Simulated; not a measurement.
Consider TlGaSe2 (I4/mcm).

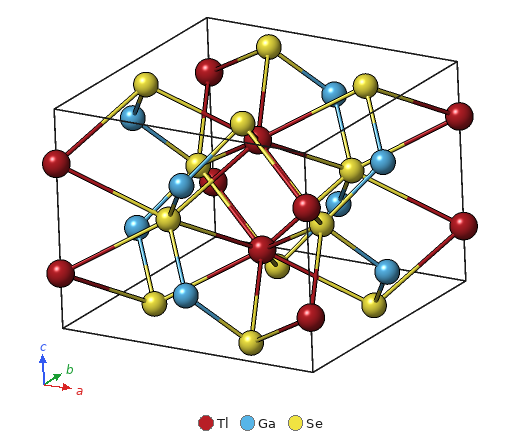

The structure (thallium red, gallium blue, selenium yellow). Some periodic images of atoms are drawn too.

```yaml
crystal:
  lattice:
    - [-4.02650, 4.02650, 3.20850]
    - [4.02650, -4.02650, 3.20850]
    - [4.02650, 4.02650, -3.20850]
  atoms:
    - { symbol: Tl, position: [0.25000, 0.25000, 0.00000] }
    - { symbol: Tl, position: [0.75000, 0.75000, 0.00000] }
    - { symbol: Ga, position: [0.75000, 0.25000, 0.50000] }
    - { symbol: Ga, position: [0.25000, 0.75000, 0.50000] }
    - { symbol: Se, position: [0.65700, 0.15700, 0.81400] }
    - { symbol: Se, position: [0.15700, 0.34300, 0.50000] }
    - { symbol: Se, position: [0.34300, 0.84300, 0.18600] }
    - { symbol: Se, position: [0.84300, 0.65700, 0.50000] }
```

The cell and positions come from the Crystallography Open Database and are kept as given unless a step says otherwise. Spin-orbit coupling is left out unless a run names it. PAW set soft_2, made with PBE.

Gaps computed with an electronic-structure code without a self-energy: LDA 0.33 eV, PBE 0.47 eV, PBE+SOC 0.28 eV, r2SCAN 0.81 eV, PBE0 1.59 eV and DDH-PBE0 0.93 eV.

**Question.** Estimate the G0W0@PBE gap with 4×4×4 mesh, 956 empty bands, screening to 160 eV, default PAW files.

About 1.16 eV: on its mesh the run moves the gap from 0.46 eV by +0.70 eV. Among the scalar-relativistic levels given, DDH-PBE0 is nearest (−0.23 eV). Spin-orbit coupling is not in that value; its −0.18 eV at the PBE level would bring it to about 0.98 eV. Bands and cutoff are finite, so the gap is not at the basis limit. The miss can reach some tenths of an eV and take either sign; the mesh is an error of its own. Where an edge is built on 6p states of lead, bismuth or thallium, scalar-relativistic gaps usually stand too wide, by a few tenths to over one eV. The many-body steps are scalar-relativistic: spin-orbit coupling is not in them.

Wall times in the study that this comes from, which may hold more runs than are used here (TlGaSe2, 8 atoms), all on 1 × NVIDIA H100 80GB HBM3 (shared by up to 3 runs) with 3 threads of AMD EPYC 7R13 (Zen 3), shared host:

| run | level | k-mesh | cutoff | empty bands | screening cutoff | frequencies | wall time |
| --- | --- | --- | --- | --- | --- | --- | --- |
| SCF and bands | PBE | 6×6×6 | 420 eV | – | – | – | 10 s |
| G0W0 | PBE | 4×4×4 | 420 eV | 956 | 160 eV | contour deformation | 70 s |
| SCF and bands | r2SCAN | 6×6×6 | 500 eV | – | – | – | 5.1 s |
| SCF and bands | PBE, spin-orbit | 6×6×6 | 420 eV | – | – | – | 7 s |
| SCF and bands | PBE0 | 4×4×4 | 420 eV | – | – | – | 68 s |
| SCF and bands | LDA | 6×6×6 | 420 eV | – | – | – | 17 s |
| SCF and bands | dielectric-dependent PBE0 | 4×4×4 | 420 eV | – | – | – | 89 s |

[Paths, hosts, dates, memory and timing lines, banners, echoed tables and standing remarks are left out of the program output.]

[Logs are printed without paths, hosts, clocks, repeated set-up lines and the standing remarks that a program may print on its own settings, such as how far it seeks lower states.]

[Runs of the session that timed out or met a known fault of the program may be left out.]

[Cells called generated may have been cut or substituted from an entry of the Crystallography Open Database or the Materials Project.]

[Hosts, paths, dates, database ids (printed as entryN), source tags and the programs' standing remarks are cut or masked in the printed files.]
